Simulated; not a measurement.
**WSe$_{2}$: single-point calculation**

The run: single-point calculation of WSe$_{2}$ (P-6m2, 3 atoms in the cell). Method and program: DFT, PBEsol, dispersion d4, plane waves, PAW, no spin polarisation.

The structure derives from a Materials Project entry.

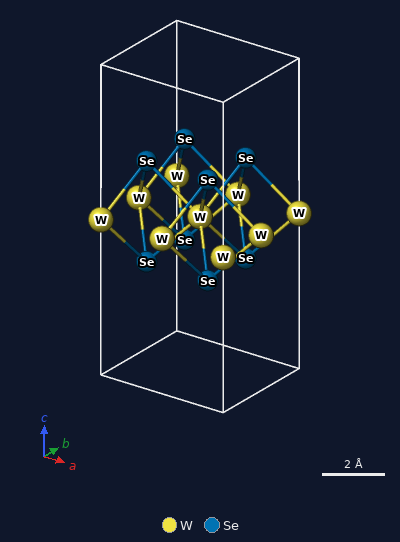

*The input geometry (ball-and-stick view of the 2 × 2 repeat of the cell, with the vacuum cut short, seen slightly off an axis).*

The input
```yaml
crystal:
  lattice:
    - [3.2406518336, 0.0, 0.0]
    - [-1.6203259168, 2.8064868127, 0.0]
    - [0.0, 0.0, 16.6406834401]
  atoms:
    - { symbol: W, position: [0.0, 0.0, 0.0] }
    - { symbol: Se, position: [0.3333333333, 0.6666666667, 0.1010121272] }
    - { symbol: Se, position: [0.3333333333, 0.6666666667, 0.8989878728] }
basis:
  ecutwfc: 420
kpoints:
  mp_grid: { grid: [9, 9, 2] }
hamiltonian:
  xc: pbesol
  dispersion: d4
scf:
  occupations: { method: gaussian, width: 0.02 }
output:
  forces: true
  eigenvalues: true
  stress: true
```

Machine: 4 threads of Intel Xeon @ 2.50GHz (Skylake/Cascade Lake), 189 GiB of memory available, shared host.

Command:
```bash
dft run input.yaml --threads 4 --pin off --max-ram 8192MiB --backend cpu --events-out ev --progress --plain --runs-dir out
```

Log
```
Engine: dft, x86_64-unknown-linux-gnu
Pseudopotentials: kind: paw
Pseudopotential: W, paw, valence charge 14, recommended cutoff 420 eV (normal), W.paw
Pseudopotential: Se, paw, valence charge 16, recommended cutoff 420 eV (normal), Se.paw
Functional definition: PBEsol
  exchange = pbesol_x
  correlation = pbesol_c
Crystal: 3 atoms, lattice volume = 151.344 Å³
Basis set: ecut = 420 eV, 2995 PW (Γ), exchange–correlation on 48×48×240 points (8 copies of the dense FFT grid, shifted against one another)
Bands: 28, of which v1, the nominal top of the filled ones, is band 23 counted from 1 (22 counted from 0)
Symmetry: 12 space group operations
Space group: P-6m2 (ITA 187), of the structure as read, at distance tolerance 5.3e-5 Å
k-points: 24 of 162 (time reversal used)
Non-local potential: W, projectors of the file, l = 0: 3, l = 1: 2, l = 2: 2, l = 3: 1
Non-local potential: Se, projectors of the file, l = 0: 2, l = 1: 2, l = 2: 3, l = 3: 1
PAW form: soft (Blöchl's): semilocal exchange-correlation on the pseudo side does not see the compensation charge
PAW frozen core: W, regenerated for the run's functional, and the local potential with it (the file was generated under x = pbe(κ = 0.804, μ = 0.2195149727645171), c = pbe(β = 0.06672455060314922))
PAW frozen core: Se, regenerated for the run's functional, and the local potential with it (the file was generated under x = pbe(κ = 0.804, μ = 0.2195149727645171), c = pbe(β = 0.06672455060314922))
PAW one-centre angular grid: W, 590 points (default); XC on 64 Gauss nodes
PAW one-centre angular grid: Se, 590 points (default); XC on 64 Gauss nodes
Initial density: superposition of atomic densities (neutral atoms: chi_scale 0, normalization atom), corrected by the library's trained network
Initial wavefunctions: pseudopotential atomic-orbital guess
Functional: x = pbesol(κ = 0.804, μ = 0.12345679012345678), c = pbesol(β = 0.046)
SCF iter   1: F=—  HF=-21107.306186 eV  |F-HF|=—  |Δ(HF+E_count)|=         —  Δρ=3.50e-3  dr2=2.19e-2  ethr=1.77e-3  ⟨swp⟩=9.0  Hψ=3288  notcnv=0
preconditioner: auto → none  [insulator: Δε(μ)=1.762 eV  Ē_g=8.974 eV  σ=0.020 eV  W_gap=1.00  n_scr=10 (ndim 8)  ℏωp=12.8 eV  f_vac=0.600  D(μ)=0.00/eV (n_scr^D=0)  ε∞_Penn≈3.0]
SCF iter   2: F=—  HF=-21107.318162 eV  |F-HF|=—  |Δ(HF+E_count)|=   1.20e-2  Δρ=4.00e-3  dr2=8.95e-2  ethr=4.76e-5  ⟨swp⟩=4.8  Hψ=1816  notcnv=0  defer=24
SCF iter   3: F=—  HF=-21107.306624 eV  |F-HF|=—  |Δ(HF+E_count)|=   1.15e-2  Δρ=1.44e-3  dr2=4.12e-3  ethr=4.76e-5  ⟨swp⟩=3.0  Hψ=1005  notcnv=0  defer=24
SCF iter   4: F=—  HF=-21107.307333 eV  |F-HF|=—  |Δ(HF+E_count)|=   7.09e-4  Δρ=3.92e-4  dr2=8.24e-5  ethr=8.95e-6  ⟨swp⟩=2.0  Hψ=903  notcnv=0
automatic band count: iteration 4 solves 27 bands in place of 28: the levels show a gap, and the empty bands left out lie too high to hold charge; the band table lists the bands solved (type scf.n_extra_bands for more)
SCF iter   5: F=—  HF=-21107.307400 eV  |F-HF|=—  |Δ(HF+E_count)|=   6.71e-5  Δρ=6.84e-5  dr2=6.96e-6  ethr=1.79e-7  ⟨swp⟩=3.1  Hψ=1130  notcnv=0
SCF iter   6: F=—  HF=-21107.307406 eV  |F-HF|=—  |Δ(HF+E_count)|=   5.56e-6  Δρ=1.53e-5  dr2=2.05e-7  ethr=1.51e-8  ⟨swp⟩=2.2  Hψ=880  notcnv=0
SCF iter   7: F=-21107.307406 eV  HF=-21107.307406 eV  |F-HF|=1.72e-8  |Δ(HF+E_count)|=   1.36e-7  Δρ=2.14e-6  dr2=6.32e-9  ethr=2.17e-10  ⟨swp⟩=8.1  Hψ=3107  notcnv=0
SCF 1 converged in 7 iterations: F = -21107.307406 eV  dr2 = 6.32e-9
  greatest PAW one-centre occupation: 1.000 electrons in one spin orbital (limit 2), on the Se atom at site 2 (counted from 0), in its partial waves of l = 2
```

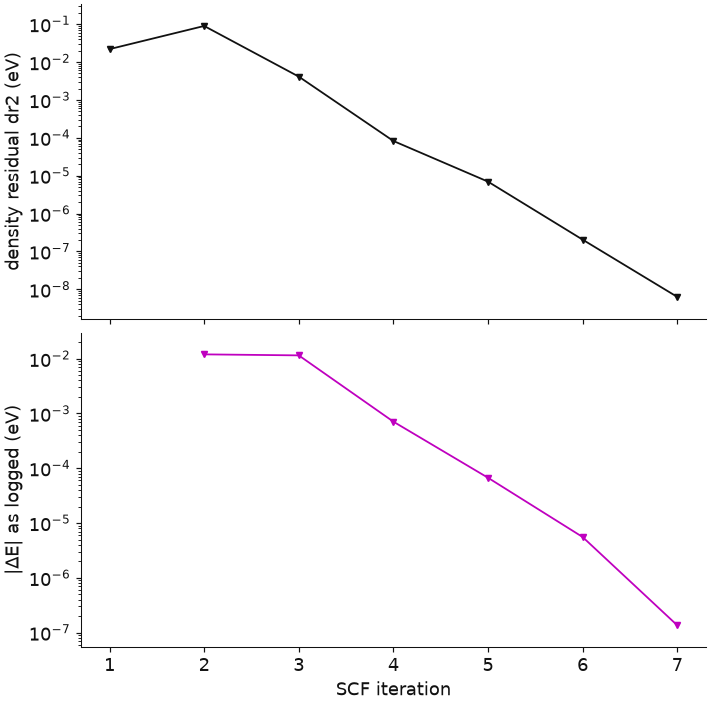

*Convergence of the self-consistent field: density residual dr2 and size of the energy change against the SCF iteration.*

The residual comes down, with one marked jump up, by a factor of about 4, at step 2.

```
SCF converged after 7 iterations
Free energy (F): -21107.307406 eV
Harris-Foulkes:  -21107.307406 eV  (|F-HF|=1.72e-8)
Internal energy: -21107.307406 eV  (E = F + TS)
E sigma→0 (E₀):  -21107.307406 eV
Fermi energy:    2.832703 eV
--- Per-component energies (eV) ---
  E_band       = -1332.724796
  E_kinetic    = 691.178367
  E_local      = -32972.840136  (includes V_loc(G=0)·N_el)
  E_nonlocal   = -1181.169964
  E_hartree    = 16129.662824
  E_xc         = -473.444247
  E_vxc        = -436.836436  (∫ρ·V_xc dr)
  E_paw        = -12172.237291  (= ΣΔE_a)
  E_vpaw       = 307.613753  (= ΣTr[D̂ρ^β])
  E_aug_tail   = -0.001283  (compensation charges beyond the density's cutoff)
  E_ewald      = 8869.895384
  E_disp       = -0.589752  (pairwise vdW)
  E_core_change = 2.238693  (= ΣΔE_core)
  E_smearing   = -0.000000  (= −TS)
  E_closure    = 0.000000  (closes the sum)
  Σ components = -21107.307406   (vs F -21107.307406, Δ=0.00e0)
--- Forces (eV/Å), atoms counted from 1 ---
  atom   1  W     -0.00000000    -0.00000000     0.00000000
  atom   2  Se     0.00000000     0.00000000     0.01416379
  atom   3  Se     0.00000000     0.00000000    -0.01416379
  max |Σ_I F_I| component: 2.66e-17 eV/Å
--- Stress (GPa, compression-positive) ---
        0.282941       0.000000       0.000000
        0.000000       0.282941       0.000000
        0.000000       0.000000       0.039021
  P = ⅓ Tr σ = 0.2016 GPa (2.016 kbar)
--- Band table (eV; the first three rows and the last of 24) ---
  k-point 0: bands = ["-71.8757", "-45.5763", "-45.5763", "-45.5757", "-45.5757", "-45.5440", "-45.5440", "-45.5428", "-45.5428", "-45.5311", "-45.5290", "-36.2003", "-36.0137", "-36.0137", "-13.0302", "-11.7397", "-4.4444", "-0.3892", "-0.3200", "-0.3200", "0.8681", "0.8681", "1.4485", "5.1160", "5.1160", "5.2873", "5.2873"]
  k-point 1: bands = ["-71.8757", "-45.5763", "-45.5763", "-45.5757", "-45.5757", "-45.5440", "-45.5440", "-45.5428", "-45.5428", "-45.5311", "-45.5290", "-36.2004", "-36.0137", "-36.0137", "-13.0302", "-11.7397", "-4.4444", "-0.3893", "-0.3200", "-0.3200", "0.8681", "0.8681", "1.4485", "5.1160", "5.1160", "5.2873", "5.2873"]
  k-point 2: bands = ["-71.8742", "-45.5762", "-45.5758", "-45.5756", "-45.5751", "-45.5442", "-45.5441", "-45.5432", "-45.5429", "-45.5308", "-45.5287", "-36.1935", "-36.0468", "-36.0213", "-12.8326", "-11.6386", "-4.1933", "-0.8784", "-0.7477", "-0.1268", "0.5484", "0.8309", "1.4106", "4.5239", "4.7334", "5.0388", "5.4313"]
  k-point 23: bands = ["-71.8611", "-45.5742", "-45.5727", "-45.5726", "-45.5724", "-45.5463", "-45.5454", "-45.5443", "-45.5441", "-45.5285", "-45.5260", "-36.2216", "-36.1912", "-36.1343", "-10.5175", "-10.4707", "-3.6207", "-3.4527", "-2.5543", "-1.7954", "-1.4579", "-0.4780", "1.9690", "3.7827", "4.7173", "5.6481", "7.2267"]
```

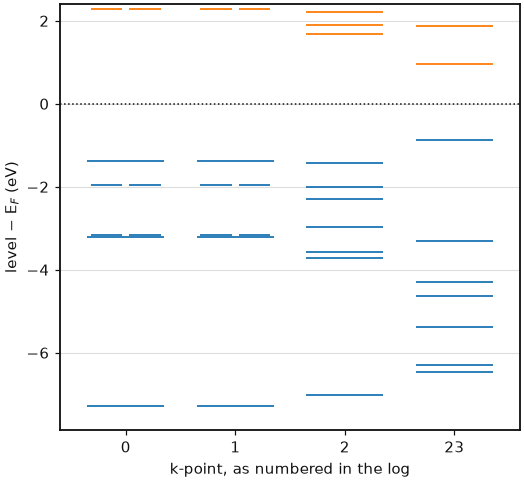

*Kohn–Sham levels near the Fermi level (dotted) at the few k-points that the log prints; levels within 0.02 eV of each other stand side by side.*

Among these points the highest filled and lowest empty levels are 1.81 eV apart; the gap on the full mesh, 1.73 eV, has an edge at a point that isn't printed.

Summary

```json
{"quantity": "outcome", "value": "converged"}
{"quantity": "space group (tolerance 0.01 Å)", "value": "P-6m2 (187)"}
{"quantity": "electrons treated", "value": "46"}
{"quantity": "free energy", "value": "−21107.3074 eV"}
{"quantity": "Fermi energy", "value": "2.833 eV"}
{"quantity": "gap on the k-point mesh", "value": "1.73 eV"}
{"quantity": "pressure", "value": "0.20 GPa"}
{"quantity": "largest force (length of the vector)", "value": "0.014 eV/Å"}
{"quantity": "wall time", "value": "7.1 s (CPU time 14 s)"}
{"quantity": "peak memory", "value": "0.47 GiB"}
```

Settings chosen away from the usual ones: hamiltonian.dispersion set to d4 (from d3bj). Spin–orbit coupling is left out, which matters for W.
